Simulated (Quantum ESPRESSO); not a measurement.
**Magnetic state of CrSiTe3 from several starts**

A self-consistent run ends on one state, which hangs on the start. Several orders of CrSiTe3 are started in Quantum ESPRESSO and their energies compared.

Method: PBE with U = 3.5 eV on Cr d (ortho-atomic projectors); plane waves with GBRV 1.5 PBE potentials, no spin-orbit coupling, in Quantum ESPRESSO 7.5.

### Step 1. Set-up

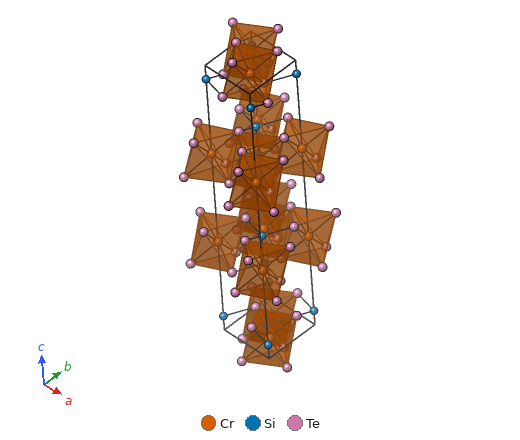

The cell as given, slightly off an axis (chromium orange, silicon blue, tellurium pink). This picture shows the conventional cell, with its axes. Some periodic images of atoms are drawn too.

The cell comes from Materials Project 2023-11-01, a database of computed structures, and need not be the stable phase.

### Step 2. Run 1 (ferro ++)

The signs are those of the starting moments on the seeded atoms, the atoms that are given a moment.

Contents of pw.in:

```
&CONTROL
  calculation = 'scf'
  prefix = 'pwscf'
  outdir = './tmp'
  pseudo_dir = './pseudo'
  disk_io = 'nowf'
/
&SYSTEM
  ibrav = 0
  celldm(1) = 8
  nat = 10
  ntyp = 3
  ecutwfc = 40
  ecutrho = 280
  nbnd = 52
  occupations = 'smearing'
  smearing = 'fd'
  degauss = 0.00367493
  nspin = 2
  starting_magnetization(1) = 0.2143
  starting_magnetization(2) = 0
  starting_magnetization(3) = 0
/
&ELECTRONS
  conv_thr = 2d-08
  electron_maxstep = 150
  mixing_beta = 0.3
/
ATOMIC_SPECIES
Cr     51.9961 cr_pbe_v1.5.uspp.F.UPF
Si     28.0850 si_pbe_v1.uspp.F.UPF
Te    127.6000 te_pbe_v1.uspp.F.UPF
CELL_PARAMETERS alat
   0.8067385939986    0.4657707444155    1.7143779670744
  -0.8067385939986    0.4657707444155    1.7143779670744
   0.0000000000000   -0.9315414888310    1.7143779670744
ATOMIC_POSITIONS crystal
Cr      0.6661873000    0.6661873000    0.6661873000
Cr      0.3338127000    0.3338127000    0.3338127000
Si      0.0522024200    0.0522024200    0.0522024200
Si      0.9477975800    0.9477975800    0.9477975800
Te      0.7211835100    0.0776504400    0.4397477900
Te      0.4397477900    0.7211835100    0.0776504400
Te      0.0776504400    0.4397477900    0.7211835100
Te      0.9223495600    0.5602522100    0.2788164900
Te      0.5602522100    0.2788164900    0.9223495600
Te      0.2788164900    0.9223495600    0.5602522100
K_POINTS automatic
4 4 4 0 0 0
HUBBARD {ortho-atomic}
U Cr-3d 3.5000
```

Run with:

```bash
OMP_NUM_THREADS=1 mpirun -n 4 pw.x -nk 4 -in pw.in > pw.out
```

The program printed:

```text
Program PWSCF v.7.5 starts

     Message from routine setup:
     using ibrav=0 with symmetry is DISCOURAGED, use correct ibrav instead

     K-points division:     npool     =       4
     Subspace diagonalization in iterative solution of the eigenvalue problem:

     G-vector sticks info
     --------------------
     sticks:   dense  smooth     PW     G-vecs:    dense   smooth      PW
     Sum        4089    2337    659               156649    67585   10313

     Using Slab Decomposition

     bravais-lattice index     =            0
     lattice parameter (alat)  =       8.0000  a.u.
     unit-cell volume          =    1978.9409 (a.u.)^3
     number of atoms/cell      =           10
     number of atomic types    =            3
     number of electrons       =        72.00
     number of Kohn-Sham states=           52
     kinetic-energy cutoff     =      40.0000  Ry
     charge density cutoff     =     280.0000  Ry
     scf convergence threshold =      2.0E-08
     mixing beta               =       0.3000
     number of iterations used =            8  plain     mixing
     Exchange-correlation= SLA  PW   PBE  PBE
                           (   1   4   3   4   0   0   0)
     Hubbard projectors: ortho-atomic
     Hubbard parameters of DFT+U (Dudarev formulation) in eV:
     U(Cr-3d) =  3.5000

     Internal variables: lda_plus_u =T, lda_plus_u_kind = 0

     Internal variables: orbital_resolved =F, hub_pot_fix =F, apply_U = F

     celldm(1)=   8.000000  celldm(2)=   0.000000  celldm(3)=   0.000000
     celldm(4)=   0.000000  celldm(5)=   0.000000  celldm(6)=   0.000000

     crystal axes: (cart. coord. in units of alat)
               a(1) = (   0.806739   0.465771   1.714378 )
               a(2) = (  -0.806739   0.465771   1.714378 )
               a(3) = (   0.000000  -0.931541   1.714378 )

     reciprocal axes: (cart. coord. in units 2 pi/alat)
               b(1) = (  0.619779  0.357830  0.194434 )
               b(2) = ( -0.619779  0.357830  0.194434 )
               b(3) = ( -0.000000 -0.715660  0.194434 )

     PseudoPot. # 1 for Cr read from file:
     cr_pbe_v1.5.uspp.F.UPF
     Pseudo is Ultrasoft + core correction, Zval = 14.0
     Generated by new atomic code, or converted to UPF format
     Using radial grid of  857 points,  6 beta functions with:
                l(1) =   0
                l(2) =   0
                l(3) =   1
                l(4) =   1
                l(5) =   2
                l(6) =   2
     Q(r) pseudized with  8 coefficients,  rinner =    0.950   0.950   0.950
                                                       0.950   0.950

     PseudoPot. # 2 for Si read from file:
     si_pbe_v1.uspp.F.UPF
     Pseudo is Ultrasoft + core correction, Zval =  4.0
     Generated by new atomic code, or converted to UPF format
     Using radial grid of  899 points,  6 beta functions with:
                l(1) =   0
                l(2) =   0
                l(3) =   1
                l(4) =   1
                l(5) =   2
                l(6) =   2
     Q(r) pseudized with  8 coefficients,  rinner =    0.900   0.900   0.900
                                                       0.900   0.900

     PseudoPot. # 3 for Te read from file:
     te_pbe_v1.uspp.F.UPF
     Pseudo is Ultrasoft + core correction, Zval =  6.0
     Generated by new atomic code, or converted to UPF format
     Using radial grid of  891 points,  5 beta functions with:
                l(1) =   0
                l(2) =   0
                l(3) =   1
                l(4) =   1
                l(5) =   2
     Q(r) pseudized with  6 coefficients,  rinner =    1.800   1.800   1.800
                                                       1.800   1.800

     atomic species   valence    mass     pseudopotential
     Cr               14.00    51.99610     Cr( 1.00)
     Si                4.00    28.08500     Si( 1.00)
     Te                6.00   127.60000     Te( 1.00)

     Starting magnetic structure
     atomic species   magnetization
     Cr              0.214
     Si              0.000
     Te              0.000

      6 Sym. Ops., with inversion, found

   Cartesian axes

     site n.     atom                  positions (alat units)
         1        Cr     tau(   1) = (  -0.0000000  -0.0000000   3.4262905  )
         2        Cr     tau(   2) = (   0.0000000  -0.0000000   1.7168434  )
         3        Si     tau(   3) = (  -0.0000000   0.0000000   0.2684840  )
         4        Si     tau(   4) = (  -0.0000000  -0.0000000   4.8746499  )
         5        Te     tau(   5) = (   0.5191630  -0.0375698   2.1233972  )
         6        Te     tau(   6) = (  -0.2270451   0.4683932   2.1233972  )
         7        Te     tau(   7) = (  -0.2921179  -0.4308234   2.1233972  )
         8        Te     tau(   8) = (   0.2921179   0.4308234   3.0197367  )
         9        Te     tau(   9) = (   0.2270451  -0.4683932   3.0197367  )
        10        Te     tau(  10) = (  -0.5191630   0.0375698   3.0197367  )

     number of k points=    14  Fermi-Dirac smearing, width (Ry)=  0.0037
                       cart. coord. in units 2pi/alat
        k(    1) = (   0.0000000   0.0000000   0.0000000), wk =   0.0156250
        k(    2) = (  -0.0000000  -0.1789149   0.0486085), wk =   0.0937500
        k(    3) = (   0.0000000   0.3578298  -0.0972170), wk =   0.0468750
        k(    4) = (  -0.1549449  -0.0894575   0.0972170), wk =   0.0937500
        k(    5) = (  -0.1549449   0.4472873  -0.0486085), wk =   0.0937500
        [... 9 further k-points ...]

     Dense  grid:   156649 G-vectors     FFT dimensions: (  90,  90,  90)

     Smooth grid:    67585 G-vectors     FFT dimensions: (  64,  64,  64)

     Generating pointlists ...
     new r_m :   0.2722 (alat units)  2.1774 (a.u.) for type    1
     new r_m :   0.2215 (alat units)  1.7720 (a.u.) for type    2
     new r_m :   0.2461 (alat units)  1.9684 (a.u.) for type    3

     Initial potential from superposition of free atoms

     starting charge      69.9973, renormalised to      72.0000

     negative rho (up, down):  1.056E-03 6.809E-04

     STARTING HUBBARD OCCUPATIONS:

     =================== HUBBARD OCCUPATIONS ===================
     ------------------------ ATOM    1 ------------------------
     Tr[ns(  1)] (up, down, total) =   3.40000  0.00000  3.40000
     Atomic magnetic moment for atom   1 =   3.40000
     [... lines left out ...]
     ------------------------ ATOM    2 ------------------------
     Tr[ns(  2)] (up, down, total) =   3.40000  0.00000  3.40000
     Atomic magnetic moment for atom   2 =   3.40000
     [... lines left out ...]
     Number of occupied Hubbard levels =    6.8000

     Atomic wfc used for Hubbard projectors are orthogonalized

     Starting wfcs are   52 randomized atomic wfcs

     Self-consistent Calculation

     iteration #  1     ecut=    40.00 Ry     beta= 0.30
     Davidson diagonalization with overlap
     ethr =  1.00E-02,  avg # of iterations =  3.4

     =================== HUBBARD OCCUPATIONS ===================
     ------------------------ ATOM    1 ------------------------
     Tr[ns(  1)] (up, down, total) =   4.42382  0.57732  5.00114
     Atomic magnetic moment for atom   1 =   3.84651
     [... lines left out ...]
     ------------------------ ATOM    2 ------------------------
     Tr[ns(  2)] (up, down, total) =   4.42382  0.57732  5.00114
     Atomic magnetic moment for atom   2 =   3.84651
     [... lines left out ...]
     Number of occupied Hubbard levels =   10.0023

     negative rho (up, down):  4.591E-04 1.174E-03

     total energy              =    -528.69923961 Ry
     estimated scf accuracy    <       1.31049280 Ry

     total magnetization       =     6.06 Bohr mag/cell
     absolute magnetization    =     9.23 Bohr mag/cell

     iteration #  2     ecut=    40.00 Ry     beta= 0.30
     Davidson diagonalization with overlap
     ethr =  1.82E-03,  avg # of iterations =  2.4

     negative rho (up, down):  3.668E-04 2.281E-03

     total energy              =    -528.90447673 Ry
     estimated scf accuracy    <       1.10619051 Ry

     total magnetization       =     6.00 Bohr mag/cell
     absolute magnetization    =     7.75 Bohr mag/cell

     iteration #  3     ecut=    40.00 Ry     beta= 0.30
     Davidson diagonalization with overlap
     ethr =  1.54E-03,  avg # of iterations =  1.1

     negative rho (up, down):  0.000E+00 5.602E-03

     total energy              =    -529.02936604 Ry
     estimated scf accuracy    <       0.06328005 Ry

     total magnetization       =     6.01 Bohr mag/cell
     absolute magnetization    =     9.01 Bohr mag/cell

     [... further iterations left out ...]

     iteration # 10     ecut=    40.00 Ry     beta= 0.30
     Davidson diagonalization with overlap
     ethr =  1.25E-08,  avg # of iterations =  2.0

     negative rho (up, down):  0.000E+00 1.070E-02

     total energy              =    -529.05304172 Ry
     estimated scf accuracy    <       0.00000183 Ry

     total magnetization       =     6.00 Bohr mag/cell
     absolute magnetization    =     9.49 Bohr mag/cell

     iteration # 11     ecut=    40.00 Ry     beta= 0.30
     Davidson diagonalization with overlap
     ethr =  2.55E-09,  avg # of iterations =  2.5

     negative rho (up, down):  0.000E+00 1.071E-02

     total energy              =    -529.05304394 Ry
     estimated scf accuracy    <       0.00000049 Ry

     total magnetization       =     6.00 Bohr mag/cell
     absolute magnetization    =     9.50 Bohr mag/cell

     iteration # 12     ecut=    40.00 Ry     beta= 0.30
     Davidson diagonalization with overlap
     ethr =  6.76E-10,  avg # of iterations =  3.0

     negative rho (up, down):  0.000E+00 1.071E-02

     total energy              =    -529.05304459 Ry
     estimated scf accuracy    <       0.00000013 Ry

     total magnetization       =     6.00 Bohr mag/cell
     absolute magnetization    =     9.51 Bohr mag/cell

     iteration # 13     ecut=    40.00 Ry     beta= 0.30
     Davidson diagonalization with overlap
     ethr =  1.84E-10,  avg # of iterations =  2.2

     negative rho (up, down):  0.000E+00 1.072E-02

     Magnetic moment per site  (integrated on atomic sphere of radius R)
     atom   1 (R=0.272)  charge= 12.5405  magn=  3.5442
     atom   2 (R=0.272)  charge= 12.5405  magn=  3.5442
     atom   3 (R=0.221)  charge=  1.6197  magn=  0.0110
     atom   4 (R=0.221)  charge=  1.6197  magn=  0.0110
     atom   5 (R=0.246)  charge=  2.6807  magn= -0.1334
     atom   6 (R=0.246)  charge=  2.6807  magn= -0.1334
     atom   7 (R=0.246)  charge=  2.6807  magn= -0.1334
     atom   8 (R=0.246)  charge=  2.6807  magn= -0.1334
     atom   9 (R=0.246)  charge=  2.6807  magn= -0.1334
     atom  10 (R=0.246)  charge=  2.6807  magn= -0.1334

     End of self-consistent calculation

     =================== HUBBARD OCCUPATIONS ===================
     ------------------------ ATOM    1 ------------------------
     Tr[ns(  1)] (up, down, total) =   4.15224  0.34456  4.49680
     Atomic magnetic moment for atom   1 =   3.80768
     [... lines left out ...]
     ------------------------ ATOM    2 ------------------------
     Tr[ns(  2)] (up, down, total) =   4.15224  0.34456  4.49680
     Atomic magnetic moment for atom   2 =   3.80768
     [... lines left out ...]
     Number of occupied Hubbard levels =    8.9936

     [... lines left out ...]
     the Fermi energy is     6.0119 ev

!    total energy              =    -529.05304478 Ry
     estimated scf accuracy    <       0.00000002 Ry
     smearing contrib. (-TS)   =      -0.00012172 Ry
     internal energy E=F+TS    =    -529.05292306 Ry

     The total energy is F=E-TS. E is the sum of the following terms:
     one-electron contribution =    -348.04323306 Ry
     hartree contribution      =     197.52423087 Ry
     xc contribution           =    -140.55448324 Ry
     ewald contribution        =    -238.19940137 Ry
     Hubbard energy            =       0.21996374 Ry

     total magnetization       =     6.00 Bohr mag/cell
     absolute magnetization    =     9.51 Bohr mag/cell

     convergence has been achieved in  13 iterations

=------------------------------------------------------------------------------=
   JOB DONE.
=------------------------------------------------------------------------------=
```

Elapsed: 91 s, on 4 MPI ranks of Intel Xeon 6975P-C (Granite Rapids), shared host; peak memory 1.5 GiB.

Spin moment in the atom's sphere by atom:

```csv
atom,spin moment in the atom's sphere (μB)
Cr1,3.54
Cr2,3.54
Si3,0.01
Si4,0.01
Te5,-0.13
Te6,-0.13
Te7,-0.13
Te8,-0.13
Te9,-0.13
Te10,-0.13
```

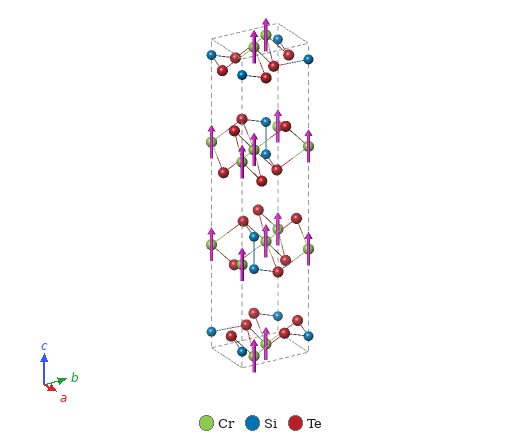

Spin moment in the atom's sphere as arrows, the longest 3.54 μB. Up and down stand for the sign. Arrows give size and sign along the axis of quantisation, drawn up and down the page. Bonds to atoms that aren't drawn are left out. Some periodic images of atoms are drawn too.

This step gave:

```
smearing term TS       : 0.001656 eV
magnetization          : 6 μB
absolute magnetization : 9.51 μB
final state            : ferromagnetic
```

[end of part 1 of 2]

[Logs and program files are shortened in this print: banners, set-up blocks, solver, clock and traceback lines can be left out without a mark of their own.]

[Logs are printed without paths, hosts, clocks, repeated set-up lines and the standing remarks that a program may print on its own settings, such as how far it seeks lower states.]

[Hosts, paths, dates, database ids (printed as entryN), source tags and the programs' standing remarks are cut or masked in the printed files.]

[Where a cell is said to come from a database of computed structures, the database is the Materials Project.]
